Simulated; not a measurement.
## Run report: LiHF$_{2}$, single-point calculation

The run: single-point calculation of LiHF$_{2}$ (P1, 4 atoms in the cell). Method and program: DFT PBE, scalar-relativistic, plane waves, PAW, no spin polarisation.

The structure derives from a Materials Project entry. Figures and captions count atoms from 1; the log counts them from 0 in places.

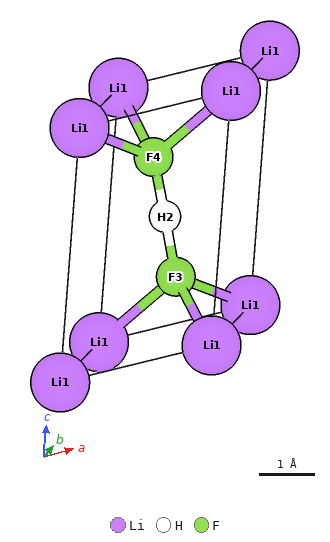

**Figure 1.** The structure as given in the input (ball-and-stick view of the reduced cell, seen slightly off an axis; atoms are numbered from 1 in the order of the input).

Key numbers

```csv
quantity,value
outcome,converged
space group (tolerance 0.01 Å),P1 (1)
electrons treated,18
free energy,−1840.9756 eV
Fermi energy,3.480 eV
gap on the k-point mesh,8.43 eV
pressure,4.68 GPa
largest force (length of the vector),0.137 eV/Å
hardware,"1 thread of Intel Xeon (Granite Rapids), 192 GiB of memory available, shared host"
wall time,39 s
peak memory,0.72 GiB
```

The input
```yaml
crystal:
  lattice:
    - [1.4669835874, 0.8469633691, 4.3666887241]
    - [-1.4669835874, 0.8469633691, 4.3666887241]
    - [0.0, -1.6939267382, 4.3666887241]
  atoms:
    - { symbol: Li, position: [0.0, 0.0, 0.0] }
    - { symbol: H, position: [0.5, 0.5, 0.5] }
    - { symbol: F, position: [0.4303436521, 0.3962601079, 0.41330188] }
    - { symbol: F, position: [0.58669812, 0.58669812, 0.58669812] }
basis:
  ecutwfc: 420
  fft_grid_basis: typed
kpoints:
  mp_grid: { grid: [12, 12, 12] }
hamiltonian:
  xc: pbe
scf:
  occupations: { method: gaussian, width: 0.05 }
output:
  forces: true
  stress: true
  eigenvalues: true
  bader: true
  write_density: true
  volumetric_format: npy
```

Launched with:
```bash
dft run input.yaml --threads 1 --pin off --max-ram 2560MiB --backend cpu --events-out ev --progress --plain --runs-dir out
```

Log
```
Engine: dft, x86_64-unknown-linux-gnu
Pseudopotentials: kind: paw
Pseudopotential: Li, paw, valence charge 3, recommended cutoff 420 eV (normal), Li.paw
Pseudopotential: H, paw, valence charge 1, recommended cutoff 420 eV (normal), H.paw
Pseudopotential: F, paw, valence charge 7, recommended cutoff 420 eV (normal), F.paw
Functional definition: PBE
  parameter kappa = 0.804
  parameter beta = 0.06672455060314922
  exchange = pbe_x(kappa = kappa, mu = beta*pi^2/3)
  correlation = pbe_c(beta = beta)
Crystal: 4 atoms, lattice volume = 32.553 Å³
Basis set: ecut = 420 eV, 645 PW (Γ), exchange–correlation on 64×64×64 points (8 copies of the dense FFT grid, shifted against one another)
Bands: 13, of which v1, the nominal top of the filled ones, is band 9 counted from 1 (8 counted from 0)
Symmetry: 1 space group operations
Space group: P1 (ITA 1), of the structure as read, at distance tolerance 3.2e-5 Å
k-points: 868 of 1728 (time reversal used)
Non-local potential: Li, projectors of the file, l = 0: 3, l = 1: 2, l = 2: 1
Non-local potential: H, projectors of the file, l = 0: 2, l = 1: 1
Non-local potential: F, projectors of the file, l = 0: 2, l = 1: 2, l = 2: 1
PAW form: soft (Blöchl's): semilocal exchange-correlation on the pseudo side does not see the compensation charge
PAW one-centre angular grid: Li, 110 points (default); XC on 64 Gauss nodes
PAW one-centre angular grid: H, 110 points (default); XC on 64 Gauss nodes
PAW one-centre angular grid: F, 110 points (default); XC on 64 Gauss nodes
Initial density: superposition of atomic densities (neutral atoms: chi_scale 0, normalization atom), corrected by the library's trained network
Initial wavefunctions: pseudopotential atomic-orbital guess
Functional: x = pbe(κ = 0.804, μ = 0.2195149727645171), c = pbe(β = 0.06672455060314922)
SCF iter   1: F=—  HF=-1840.974011 eV  |F-HF|=—  |Δ(HF+E_count)|=         —  Δρ=1.27e-3  dr2=3.16e-4  ethr=1.77e-3  ⟨swp⟩=5.6  Hψ=59320  notcnv=0
preconditioner: auto → none  [insulator: Δε(μ)=8.435 eV  Ē_g=21.255 eV  σ=0.050 eV  W_gap=1.00  n_scr=2 (ndim 8)  ℏωp=26.0 eV  f_vac=0.090  D(μ)=0.00/eV (n_scr^D=0)  ε∞_Penn≈2.5]
SCF iter   2: F=—  HF=-1840.975211 eV  |F-HF|=—  |Δ(HF+E_count)|=   1.20e-3  Δρ=6.73e-4  dr2=3.79e-5  ethr=1.75e-6  ⟨swp⟩=2.1  Hψ=25116  notcnv=0
SCF iter   3: F=—  HF=-1840.975576 eV  |F-HF|=—  |Δ(HF+E_count)|=   3.65e-4  Δρ=2.83e-4  dr2=7.80e-6  ethr=2.10e-7  ⟨swp⟩=2.1  Hψ=17674  notcnv=0
SCF iter   4: F=—  HF=-1840.975636 eV  |F-HF|=—  |Δ(HF+E_count)|=   6.09e-5  Δρ=9.96e-5  dr2=1.40e-6  ethr=4.33e-8  ⟨swp⟩=2.0  Hψ=18229  notcnv=0
iter 5 did not close the SCF: its close was put off for the readings that it lacked (scf_convergence_deferred on its scf_iter line)
SCF iter   5: F=-1840.975638 eV  HF=-1840.975638 eV  |F-HF|=5.50e-8  |Δ(HF+E_count)|=   1.07e-6  Δρ=1.38e-5  dr2=3.43e-8  ethr=7.77e-9  ⟨swp⟩=2.0  Hψ=16492  notcnv=0
SCF iter   6: F=-1840.975638 eV  HF=-1840.975638 eV  |F-HF|=5.11e-10  |Δ(HF+E_count)|=   6.34e-8  Δρ=1.69e-6  dr2=5.15e-10  ethr=1.91e-10  ⟨swp⟩=2.3  Hψ=41003  notcnv=0
SCF 1 converged in 6 iterations: F = -1840.975638 eV  dr2 = 5.15e-10
  greatest PAW one-centre occupation: 1.000 electrons in one spin orbital (limit 2), on the Li atom at site 0 (counted from 0), in its partial waves of l = 0
```

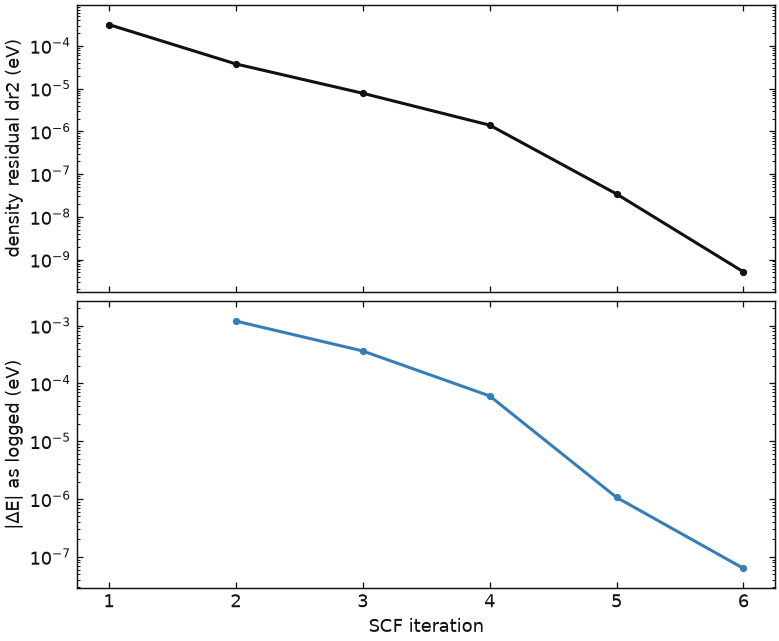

**Figure 2.** Convergence of the self-consistent field: density residual dr2 and size of the energy change against the SCF iteration. The residual falls at every step.

```
SCF converged after 6 iterations
Free energy (F): -1840.975638 eV
Harris-Foulkes:  -1840.975638 eV  (|F-HF|=5.11e-10)
Internal energy: -1840.975638 eV  (E = F + TS)
E sigma→0 (E₀):  -1840.975638 eV
Fermi energy:    3.479975 eV
--- Per-component energies (eV) ---
  E_band       = -196.240385
  E_kinetic    = 450.763854
  E_local      = -1353.832933  (includes V_loc(G=0)·N_el)
  E_nonlocal   = 115.569965
  E_hartree    = 484.316782
  E_xc         = -180.179326
  E_vxc        = -231.148543  (∫ρ·V_xc dr)
  E_paw        = -423.249342  (= ΣΔE_a)
  E_vpaw       = -146.230051  (= ΣTr[D̂ρ^β])
  E_aug_tail   = 0.003495  (compensation charges beyond the density's cutoff)
  E_ewald      = -934.368133
  E_smearing   = -0.000000  (= −TS)
  E_closure    = 0.000000  (closes the sum)
  Σ components = -1840.975638   (vs F -1840.975638, Δ=0.00e0)
--- Forces (eV/Å), atoms counted from 1 ---
  atom   1  Li     0.05781927     0.00622608    -0.00548744
  atom   2  H      0.11452251     0.00071926    -0.00109241
  atom   3  F     -0.13297706    -0.00624091    -0.03381795
  atom   4  F     -0.03936242    -0.00070444     0.04038928
  max |Σ_I F_I| component: 8.52e-6 eV/Å
--- Stress (GPa, compression-positive) ---
        4.337754       0.042792      -0.532766
        0.042795       4.334221      -0.021403
       -0.532762      -0.021400       5.361575
  P = ⅓ Tr σ = 4.6778 GPa (46.778 kbar)
--- Band table (eV; the first three rows and the last of 868) ---
  k-point 0: bands = ["-41.2443", "-21.8801", "-20.4099", "-6.5354", "-1.1894", "-1.1374", "-1.0476", "-0.9628", "-0.9466", "7.6934", "12.4690", "16.4800", "17.8502"]
  k-point 1: bands = ["-41.2422", "-21.8591", "-20.4000", "-6.5014", "-1.3609", "-1.1917", "-1.1172", "-1.0045", "-0.9463", "7.9105", "12.6958", "16.4188", "17.7179"]
  k-point 2: bands = ["-41.2367", "-21.8010", "-20.3729", "-6.4082", "-1.8159", "-1.3466", "-1.2547", "-1.0828", "-1.0036", "8.4873", "13.3136", "16.1658", "17.4671"]
  k-point 867: bands = ["-41.2441", "-21.6324", "-20.7492", "-5.4262", "-2.5708", "-1.3530", "-1.3461", "-0.7910", "-0.7335", "8.6744", "11.7897", "15.3259", "19.1747"]
--- Bader charges: 4 sites ---
  site symbol  charge [e]  shift [e]
     0     Li      0.9086     0.0009
     1      H      0.7225     0.0033
     2      F     -0.8156     0.0021
     3      F     -0.8155     0.0021
  estimated error of the sums over rays = 2.8e-4 e
```

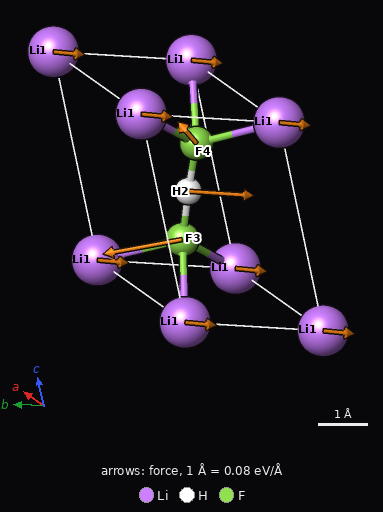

**Figure 3.** Forces on the atoms as orange arrows (ball-and-stick view of the reduced cell, seen at an oblique angle; atoms are numbered from 1 in the order of the input). The largest act on F3 (0.14 eV/Å); H2 (0.11 eV/Å); Li1 (0.06 eV/Å); F4 (0.06 eV/Å). The geometry is not a stationary point of this energy.
